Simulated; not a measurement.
# Phonon transport in SiC (Moissanite 3C, F-43m)

Wanted: κ(T), lifetimes and mean free paths for SiC (Moissanite 3C).

Experimental results on record:
- thermal conductivity 360 W/m/K near room temperature (given in “Combining the AFLOW GIBBS and Elastic Libraries to efficiently and robustly screen thermo-mechanical properties of solids”, 2017, arXiv:1611.05714)

Calculated with an electronic-structure code; DFT r2SCAN, scalar-relativistic, plane waves, PAW; PAW set soft_1.

## (1) The starting structure

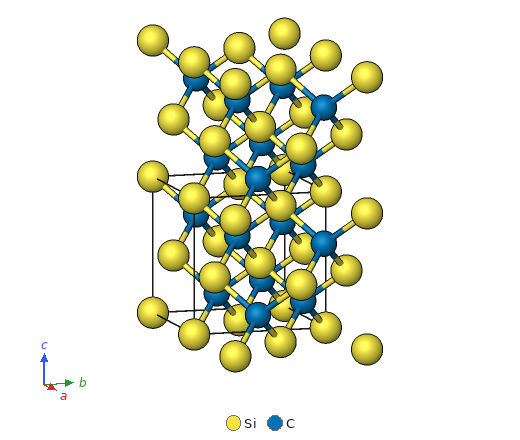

Start, viewed slightly off an axis; silicon yellow, carbon blue. 2×1×2 cells are drawn. This picture shows the conventional cell, with its axes. Bonds to atoms that aren't drawn are left out. Some periodic images of atoms are drawn too.

## (2) A first coarse run

A cheap single point shows whether the cell is a metal or an insulator and how far it is from rest; that sets the k-mesh and the occupations of what follows.

Input file input.yaml:

```yaml
crystal:
  lattice:
    - [0.0, 2.179, 2.179]
    - [2.179, 0.0, 2.179]
    - [2.179, 2.179, 0.0]
  atoms:
    - { symbol: Si, position: [0.0, 0.0, 0.0] }
    - { symbol: C, position: [0.25, 0.25, 0.25] }
kpoints:
  mp_grid: { grid: [8, 8, 8] }
hamiltonian:
  xc: r2scan
  pseudopotentials: { kind: paw, paw: { folder: soft_1 } }
scf:
  occupations: { method: gaussian, width: 0.1 }
  lower_state_search: "off"
output:
  forces: true
  stress: true
  eigenvalues: true
```

On the command line:

```bash
$ dft run input.yaml --threads 18 --pin off --max-ram 92160MiB --backend cuda --events-out ev --progress --plain --runs-dir out --max-vram 78GiB
```

Numbers of over 12 decimals in the logs are rounded to 6 here.

The log of the run:

```text
Engine: dft, aarch64-unknown-linux-gnu
Pseudopotentials: kind: paw
Pseudopotential: Si, paw, valence charge 4, recommended cutoff 500 eV (meta_gga), soft_1/Si.paw
Pseudopotential: C, paw, valence charge 4, recommended cutoff 500 eV (meta_gga), soft_1/C.paw
Functional definition: r2SCAN
  parameter k0 = 0.174
  parameter k1 = 0.065
  parameter a1 = 4.9479
  exchange = r2scan_x(k0 = k0, k1 = k1, a1 = a1)
  correlation = r2scan_c
device memory: the entry about to start is reckoned to put 0.7 GiB on a device that reports 129.8 GiB free (of which the cap on the GPU budget leaves the run 78.0 GiB)
GPU FFT provider: cuFFT
GPU libraries: cuBLAS 13.8.1, cuFFT 12.4.0, cuSOLVER 12.3.2
GPU matrix products: emulated (plane waves: as basis.precision tells), large ones in fixed point in workspaces of 1.00 GiB
Crystal: 2 atoms, lattice volume = 20.692 Å³
Basis set: ecut = 500 eV, 531 PW (Γ), exchange–correlation on 96×96×96 points (64 copies of the dense FFT grid, shifted against one another)
Bands: 8, of which v1, the nominal top of the filled ones, is band 4 counted from 1 (3 counted from 0)
Symmetry: 24 space group operations
Space group: F-43m (ITA 216), of the structure as read, at distance tolerance 2.7e-5 Å
k-points: 29 of 512 (time reversal used)
Non-local potential: Si, projectors of the file, l = 0: 2, l = 1: 2, l = 2: 1
Non-local potential: C, projectors of the file, l = 0: 2, l = 1: 2, l = 2: 1
PAW form: soft (Blöchl's): semilocal exchange-correlation on the pseudo side does not see the compensation charge
PAW frozen core: Si, regenerated for the run's functional (the file was generated under x = pbe(κ = 0.804, μ = 0.219515), c = pbe(β = 0.066725))
PAW frozen core: C, regenerated for the run's functional (the file was generated under x = pbe(κ = 0.804, μ = 0.219515), c = pbe(β = 0.066725))
PAW one-centre angular grid: Si, 302 points (default); XC on 160 Gauss nodes
PAW one-centre angular grid: C, 302 points (default); XC on 219 of its mesh's 2255 points in the sphere
Initial density: superposition of atomic densities (chi_scale 0.1, normalization cell, long waves kept (reshape's long-wave potential 0.00 eV rms))
Initial wavefunctions: pseudopotential atomic-orbital guess
GPU buffer pool allocated for 13824 grid points (all kernels)
GPU transforms: local potential and band sums: pruned to the plane-wave sphere, on 24×24×24
Functional: x = r2scan, c = r2scan; τ floored in thin density (d = 2e-4 eV/Å³)
SCF iter   1: F=-889.697964 eV  HF=-892.423050 eV  |F-HF|=2.73e0  |Δ(HF+E_count)|=         —  Δρ=1.33e-1  dr2=4.51e0  dr2_τ=5.16e-1  ethr=3.10e-3  ⟨swp⟩=6.0  Hψ=1944  notcnv=0
preconditioner: auto → none  [insulator: Δε(μ)=3.255 eV  Ē_g=15.659 eV  σ=0.100 eV  W_gap=1.00  n_scr=0 (ndim 8)  ℏωp=23.1 eV  f_vac=0.000  D(μ)=0.00/eV (n_scr^D=0)  ε∞_Penn≈3.2]
SCF iter   2: F=-891.293854 eV  HF=-891.284129 eV  |F-HF|=9.73e-3  |Δ(HF+E_count)|=    1.14e0  Δρ=4.38e-2  dr2=2.00e-1  dr2_τ=1.02e-1  ethr=3.10e-3  ⟨swp⟩=3.0  Hψ=788  notcnv=0
SCF iter   3: F=-891.327418 eV  HF=-891.319085 eV  |F-HF|=8.33e-3  |Δ(HF+E_count)|=   3.50e-2  Δρ=2.03e-2  dr2=4.47e-2  dr2_τ=1.42e-3  ethr=2.50e-3  ⟨swp⟩=2.0  Hψ=580  notcnv=0
SCF iter   4: F=-891.329211 eV  HF=-891.328699 eV  |F-HF|=5.12e-4  |Δ(HF+E_count)|=   9.61e-3  Δρ=4.09e-3  dr2=1.62e-3  dr2_τ=4.90e-5  ethr=5.59e-4  ⟨swp⟩=2.1  Hψ=357  notcnv=0
SCF iter   5: F=-891.329326 eV  HF=-891.329310 eV  |F-HF|=1.53e-5  |Δ(HF+E_count)|=   6.11e-4  Δρ=6.16e-4  dr2=3.67e-5  dr2_τ=7.92e-7  ethr=2.03e-5  ⟨swp⟩=2.0  Hψ=341  notcnv=0
SCF iter   6: F=-891.329328 eV  HF=-891.329328 eV  |F-HF|=3.73e-8  |Δ(HF+E_count)|=   1.72e-5  Δρ=4.47e-5  dr2=2.50e-7  dr2_τ=4.87e-9  ethr=4.59e-7  ⟨swp⟩=2.0  Hψ=348  notcnv=0
SCF iter   7: F=-891.329328 eV  HF=-891.329328 eV  |F-HF|=8.32e-11  |Δ(HF+E_count)|=   5.66e-8  Δρ=2.00e-6  dr2=7.04e-10  dr2_τ=3.42e-11  ethr=1.25e-9  ⟨swp⟩=6.1  Hψ=1334  notcnv=0
SCF 1 converged in 7 iterations: F = -891.329328 eV  dr2 = 7.04e-10
  greatest PAW one-centre occupation: 0.659 electrons in one spin orbital (limit 2), on the C atom at site 1 (counted from 0), in its partial waves of l = 0
SCF converged after 7 iterations
Free energy (F): -891.329328 eV
Harris-Foulkes:  -891.329328 eV  (|F-HF|=8.32e-11)
Internal energy: -891.329328 eV  (E = F + TS)
E sigma→0 (E₀):  -891.329328 eV
Fermi energy:    10.220805 eV
--- Per-component energies (eV) ---
  E_band       = 25.459470
  E_kinetic    = 133.745228
  E_local      = -95.039381  (includes V_loc(G=0)·N_el)
  E_nonlocal   = 43.959080
  E_hartree    = 32.250186
  E_xc         = -101.434967
  E_vxc        = -117.796808  (∫ρ·V_xc dr)
  E_paw        = -619.924500  (= ΣΔE_a)
  E_vpaw       = -9.383169  (= ΣTr[D̂ρ^β])
  E_aug_tail   = 0.000015  (compensation charges beyond the density's cutoff)
  E_vtau       = 5.474384  (kinetic-family band-sum trace: ∫τ·v_τ [+ j·A + Jᵃ·Aᵃ] dr)
  E_ewald      = -284.783780
  E_core_change = -0.101207  (= ΣΔE_core)
  E_smearing   = -0.000000  (= −TS)
  E_closure    = 0.000000  (closes the sum)
  Σ components = -891.329328   (vs F -891.329328, Δ=0.00e0)
--- Forces (eV/Å), atoms counted from 1 ---
  atom   1  Si     0.00000000    -0.00000000    -0.00000000
  atom   2  C     -0.00000000    -0.00000000     0.00000000
  max |Σ_I F_I| component: 9.25e-17 eV/Å
--- Stress (GPa, compression-positive) ---
       -0.212251       0.000000      -0.000000
       -0.000000      -0.212251       0.000000
       -0.000000       0.000000      -0.212251
  P = ⅓ Tr σ = -0.2123 GPa (-2.123 kbar)
--- Band table (eV; the first three rows and the last of 29) ---
  k-point 0: bands = ["-6.8205", "9.3652", "9.3652", "9.3652", "16.1513", "17.2089", "17.2089", "17.2089"]
  k-point 1: bands = ["-6.5052", "7.8185", "9.1548", "9.1548", "16.3911", "17.5809", "17.5809", "17.8272"]
  k-point 2: bands = ["-5.5855", "4.8905", "8.7289", "8.7289", "15.9022", "17.8363", "17.8363", "19.5076"]
  k-point 28: bands = ["-1.5156", "2.1214", "4.1849", "4.5471", "15.0794", "19.4640", "19.5797", "19.8175"]
```

Wall time 1.3 s (1 × NVIDIA GB200 with 18 threads of Arm Neoverse V2, shared host); peak memory 1.1 GiB.

The column dr2 measures how far the density is from self-consistency, as an energy; F and HF (Harris–Foulkes) agree once it is small.

This step gave:

| Item | Value |
| --- | --- |
| pressure | -0.2123 GPa |
| gap on the k-mesh | 1.711 eV |
| volume per atom | 10.35 Å³/atom |

The start is under -0.21 GPa at this level and looks like an insulator or semiconductor on this mesh.

## (3) Relaxation

Phonons are second derivatives about a minimum, so cell and atoms are relaxed first, inside the symmetry of the start.

input.yaml, the sections that differ from step 2:

```yaml
kpoints:
  mp_grid: { grid: [10, 10, 10] }
scf:
  occupations: { method: gaussian, width: 0.02 }
  lower_state_search: "off"
relax:
  adjacent_minimum: "off"
  f_tol: 0.005
  max_steps: 80
  cell: { stress_tol: 0.05 }
# crystal, hamiltonian, output: as in step 2
```

The log of the run:

```text
[...]
Crystal: 2 atoms, lattice volume = 20.692 Å³
Basis set: ecut = 500 eV, 531 PW (Γ), exchange–correlation on 96×96×96 points (64 copies of the dense FFT grid, shifted against one another)
Bands: 8, of which v1, the nominal top of the filled ones, is band 4 counted from 1 (3 counted from 0)
Symmetry: 24 space group operations
[...]
k-points: 47 of 1000 (time reversal used)
[...]
SCF iter   1: F=-889.699582 eV  HF=-892.423363 eV  |F-HF|=2.72e0  |Δ(HF+E_count)|=         —  Δρ=1.33e-1  dr2=4.51e0  dr2_τ=5.16e-1  ethr=3.10e-3  ⟨swp⟩=6.1  Hψ=3248  notcnv=0
[...]
SCF iter   2: F=-891.294620 eV  HF=-891.285176 eV  |F-HF|=9.44e-3  |Δ(HF+E_count)|=    1.14e0  Δρ=4.38e-2  dr2=2.00e-1  dr2_τ=1.02e-1  ethr=3.10e-3  ⟨swp⟩=3.0  Hψ=1282  notcnv=0
[...]
SCF iter   7: F=-891.330234 eV  HF=-891.330234 eV  |F-HF|=7.98e-11  |Δ(HF+E_count)|=   5.93e-8  Δρ=1.97e-6  dr2=6.85e-10  dr2_τ=3.54e-11  ethr=1.25e-9  ⟨swp⟩=5.5  Hψ=2037  notcnv=0
SCF 1 converged in 7 iterations: F = -891.330234 eV  dr2 = 6.85e-10
[...]
relax step   1: F+E_penalty+E_count = -891.33023442 eV  Δ(F+E_penalty+E_count) = +0.000e0 eV  max|allowed force component| = 3.238e-16 eV/Å  Δτ_max = 0.0000 Å  P = -0.216 GPa  Ω = 20.692 Å³  (7 SCF iters, dr2 threshold 1.00e-7 eV, accepted)
[...]
Crystal: 2 atoms, lattice volume = 20.681 Å³
[...]
iter 1 solved again at ethr=4.69e-8 eV; its pass at ethr=3.10e-3 eV (dr2=3.75e-6 eV) is discarded
[...]
SCF iter   2: F=-891.330248 eV  HF=-891.330248 eV  |F-HF|=1.54e-8  |Δ(HF+E_count)|=   5.83e-8  Δρ=2.45e-5  dr2=8.82e-8  dr2_τ=6.39e-8  ethr=1.46e-9  ⟨swp⟩=3.4  Hψ=1706  notcnv=0
SCF 2 converged in 2 iterations: F = -891.330248 eV  dr2 = 8.82e-8
relax step   2: F+E_penalty+E_count = -891.33024783 eV  Δ(F+E_penalty+E_count) = -1.341e-5 eV  max|allowed force component| = 1.180e-16 eV/Å  Δτ_max = 0.0000 Å  P = -0.097 GPa  Ω = 20.681 Å³  energy of the carried Pulay correction = +2.924e-6 eV  (2 SCF iters, dr2 threshold 1.17e-7 eV, accepted)
[...]
Crystal: 2 atoms, lattice volume = 20.673 Å³
[...]
SCF iter   3: F=-891.330253 eV  HF=-891.330253 eV  |F-HF|=2.38e-9  |Δ(HF+E_count)|=   2.60e-8  Δρ=1.19e-5  dr2=2.27e-8  dr2_τ=1.15e-9  ethr=2.96e-10  ⟨swp⟩=4.1  Hψ=1344  notcnv=0
SCF 3 converged in 3 iterations: F = -891.330253 eV  dr2 = 2.27e-8
relax step   3: F+E_penalty+E_count = -891.33025302 eV  Δ(F+E_penalty+E_count) = -5.191e-6 eV  max|allowed force component| = 1.226e-16 eV/Å  Δτ_max = 0.0000 Å  P = -0.003 GPa  Ω = 20.673 Å³  energy of the carried Pulay correction = +5.316e-6 eV  (3 SCF iters, dr2 threshold 2.37e-8 eV, accepted)
[...]
SCF iter   1: F=-891.330251 eV  HF=-891.330251 eV  |F-HF|=2.62e-9  |Δ(HF+E_count)|=         —  Δρ=1.17e-5  dr2=2.21e-8  dr2_τ=1.16e-9  ethr=2.32e-8  ⟨swp⟩=3.2  Hψ=4498  notcnv=0
[...]
SCF iter   2: F=-891.330251 eV  HF=-891.330251 eV  |F-HF|=1.37e-9  |Δ(HF+E_count)|=   2.05e-9  Δρ=6.15e-6  dr2=5.00e-9  dr2_τ=1.30e-10  ethr=2.76e-10  ⟨swp⟩=2.2  Hψ=494  notcnv=0
[...]
SCF iter   4: F=-891.330251 eV  HF=-891.330251 eV  |F-HF|=3.98e-12  |Δ(HF+E_count)|=  5.81e-11  Δρ=2.67e-7  dr2=6.90e-12  dr2_τ=2.84e-13  ethr=1.00e-12  ⟨swp⟩=4.4  Hψ=1678  notcnv=0
SCF 4 converged in 4 iterations: F = -891.330251 eV  dr2 = 6.90e-12
relax step   4: F+E_penalty+E_count = -891.33025111 eV  Δ(F+E_penalty+E_count) = +1.903e-6 eV  max|allowed force component| = 1.295e-16 eV/Å  Δτ_max = 0.0000 Å  P = -0.003 GPa  Ω = 20.673 Å³  stress off target by 3.16e-3 GPa  SCF on the basis re-selected at this cell (its energy is not comparable with the rows above)  (4 SCF iters)
basis re-selected at this cell: Δ(F+E_penalty+E_count) = +1.903e-6 eV, ΔP = +0.000 GPa vs the last step (what re-selecting the basis moved, of the pressure what is left beyond the Pulay correction that the steps carried, after the strain that the cell walked since its last selection, with what the two solves' SCF thresholds leave and, on support functions, any second-order correction that the steps lacked; it is no m [...]
SCF converged after 4 iterations
Free energy (F): -891.330251 eV
[...]
Internal energy: -891.330251 eV  (E = F + TS)
E sigma→0 (E₀):  -891.330251 eV
Fermi energy:    10.231783 eV
[...]
--- Stress (GPa, compression-positive) ---
       -0.003162       0.000000       0.000000
       -0.000000      -0.003162       0.000000
        0.000000       0.000000      -0.003162
  P = ⅓ Tr σ = -0.0032 GPa (-0.032 kbar)
--- Band table (eV; the first three rows and the last of 47) ---
[...]
--- Relaxed structure (3 steps of the walk, 3 accepted, 1 SCFs on fresh bases) ---
  F+E_penalty+E_count = -891.33025111 eV   max|allowed force component| = 1.295e-16 eV/Å   (the final SCF, on the basis selected at the relaxed cell)
  cell:  # Å, volume = 20.6726 Å³
    - [0, 2.178319, 2.178319]
    - [2.178319, 0, 2.178319]
    - [2.178319, 2.178319, 0]
  atoms:
    - { symbol: Si, position: [0, 0, 0] }
    - { symbol: C, position: [0.25, 0.25, 0.25] }
```

It took 4.4 s on 1 × NVIDIA GB200 with 18 threads; peak memory 1 GiB.

Little changed from the start: no atom moved by 0.005 Å and no cell edge by 0.1 %.

Numbers from this step:

```yaml
pressure: -0.003162 GPa
volume_per_atom: 10.34 Å³/atom
```

## (4) Relaxing to small residual forces and stress

The thresholds are tightened for a last relaxation ahead of the phonons, and where mesh or smearing change with them the cell follows.

input.yaml, the sections that differ from step 3:

```yaml
crystal:
  lattice:
    - [0.0, 2.1783189301, 2.1783189301]
    - [2.1783189301, 0.0, 2.1783189301]
    - [2.1783189301, 2.1783189301, 0.0]
  atoms:
    - { symbol: Si, position: [0.0, 0.0, 0.0] }
    - { symbol: C, position: [0.25, 0.25, 0.25] }
kpoints:
  mp_grid: { grid: [12, 12, 12] }
scf:
  occupations: { method: fixed }
  lower_state_search: "off"
relax:
  adjacent_minimum: "off"
  f_tol: 0.001
  max_steps: 60
  cell: { stress_tol: 0.01 }
# hamiltonian, output: as in step 3
```

The log of the run:

```text
[...]
GPU FFT provider: cuFFT
GPU libraries: cuBLAS 13.8.1, cuFFT 12.4.0, cuSOLVER 12.3.2
[...]
Crystal: 2 atoms, lattice volume = 20.673 Å³
Basis set: ecut = 500 eV, 531 PW (Γ), exchange–correlation on 96×96×96 points (64 copies of the dense FFT grid, shifted against one another)
[...]
P = ⅓ Tr σ = -0.0038 GPa (-0.038 kbar)
--- Band table (eV; the first three rows and the last of 72) ---
[...]
--- Relaxed structure (1 steps of the walk, 1 accepted, 1 SCFs on fresh bases) ---
[...]
cell:  # Å, volume = 20.6726 Å³
    - [0.0, 2.1783189301, 2.1783189301]
    - [2.1783189301, 0.0, 2.1783189301]
    - [2.1783189301, 2.1783189301, 0.0]
  atoms:
    - { symbol: Si, position: [0.0, 0.0, 0.0] }
    - { symbol: C, position: [0.25, 0.25, 0.25] }
[key lines of the parts left out:]
SCF converged after 4 iterations
Free energy (F): -891.330355 eV
Fermi energy:    9.376102 eV
```

Run time: 3.2 s. Hardware: 1 × NVIDIA GB200 with 18 threads; peak memory 1 GiB; 8.1 s of CPU time.

Little changed from the start: no atom moved by 0.005 Å and no cell edge by 0.1 %.

Numbers from this step:

| Item | Value |
| --- | --- |
| pressure | -0.003784 GPa |

The residual pressure is -0.0038 GPa, small enough for phonons.

## (5) A faulty attempt

This input was changed on purpose, to see how the program answers.

input.yaml, the sections that differ from step 4:

```yaml
kpoints:
  mp_grid: { grid: [13, 13, 13] }
scf:
  occupations: { method: fixed }
  lower_state_search: "off"
  max_iter: 100
output:
  eigenvalues: true
phonons:
  supercell: [3, 3, 3]
  dielectric: false
  third_order: { supercell: [3, 3, 3], pair_cutoff: 2.036 }
  lattice_thermal_conductivity:
    qmesh: [13, 13, 13]
    temperatures: [300]
    isotope_mass_variance:
      - { species: C, variance: 7.387e-05 }
      - { species: Si, variance: 0.0002007 }
# crystal, hamiltonian: as in step 4
# relax: removed
```

The log of the run:

```text
Error: 6 input errors — fix all and re-run
  1. invalid value for `phonons.supercell`: axis 0: the count 3 must divide kpoints.mp_grid.grid dimension 13 — the displaced supercells solve the k-mesh folded onto them, whose points must be the deck's own; the next dimension that the batch's repeats divide is 15
  2. invalid value for `phonons.supercell`: axis 1: the count 3 must divide kpoints.mp_grid.grid dimension 13 — the displaced supercells solve the k-mesh folded onto them, whose points must be the deck's own; the next dimension that the batch's repeats divide is 15
  3. invalid value for `phonons.supercell`: axis 2: the count 3 must divide kpoints.mp_grid.grid dimension 13 — the displaced supercells solve the k-mesh folded onto them, whose points must be the deck's own; the next dimension that the batch's repeats divide is 15
  4. invalid value for `phonons.third_order.supercell`: axis 0: the count 3 must divide kpoints.mp_grid.grid dimension 13 — the displaced supercells solve the k-mesh folded onto them, whose points must be the deck's own; the next dimension that the batch's repeats divide is 15
  5. invalid value for `phonons.third_order.supercell`: axis 1: the count 3 must divide kpoints.mp_grid.grid dimension 13 — the displaced supercells solve the k-mesh folded onto them, whose points must be the deck's own; the next dimension that the batch's repeats divide is 15
  6. invalid value for `phonons.third_order.supercell`: axis 2: the count 3 must divide kpoints.mp_grid.grid dimension 13 — the displaced supercells solve the k-mesh folded onto them, whose points must be the deck's own; the next dimension that the batch's repeats divide is 15
```

Wall time 0.03 s (18 threads); peak memory 0.035 GiB.

The program refused the input before any cycle.

The program's message: “Error: 6 input errors — fix all and re-run
  1. invalid value for `phonons.supercell`: axis 0: the count 3 must divide kpoints.mp_grid.grid dimension 13 — the displaced supercells solve the k-mesh fol …”

The fault put into the input: a k mesh that the supercell doesn't divide.

(Part 1 of 3 ends here.)

[Logs are printed without paths, hosts, clocks, repeated set-up lines and the standing remarks that a program may print on its own settings, such as how far it seeks lower states.]

[Hosts, paths, dates, database ids (printed as entryN), source tags and the programs' standing remarks are cut or masked in the printed files.]

[A step with changed settings may run another functional than the one named; its input shows which.]
